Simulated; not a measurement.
# Fe₂B seen along its three axes

Fe₂B in the tetragonal space group I4/mcm, a = 4.948 Å and c = 4.115 Å. Cell and atoms were relaxed with PBEsol with D3(BJ) dispersion.

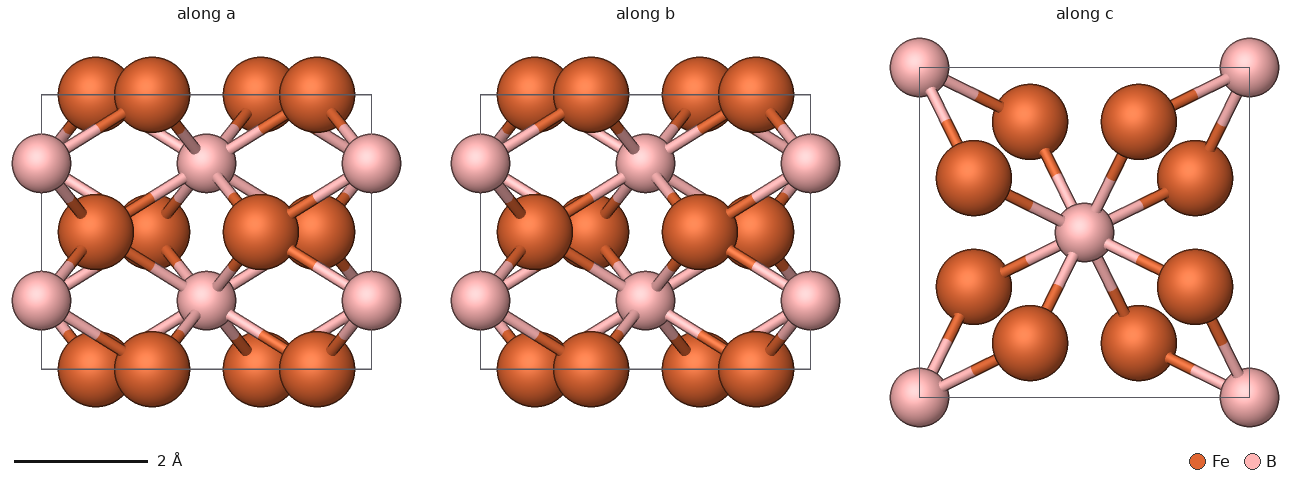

Down c the outline of the cell is a square, 4.95 Å on a side. The other two views show the cell's height c = 4.11 Å.

Atoms that lie behind one another merge in such a view: the 22 balls drawn show at 18 places down a, 18 places down b and 13 places down c.

Cost of the run (cell relaxation, PBEsol+D3(BJ), spin-polarised, Fe2B, 6 atoms, k-mesh 10×10×10, cutoff 420 eV): 98 s of wall time on 4 threads of Arm Neoverse V1, shared host.
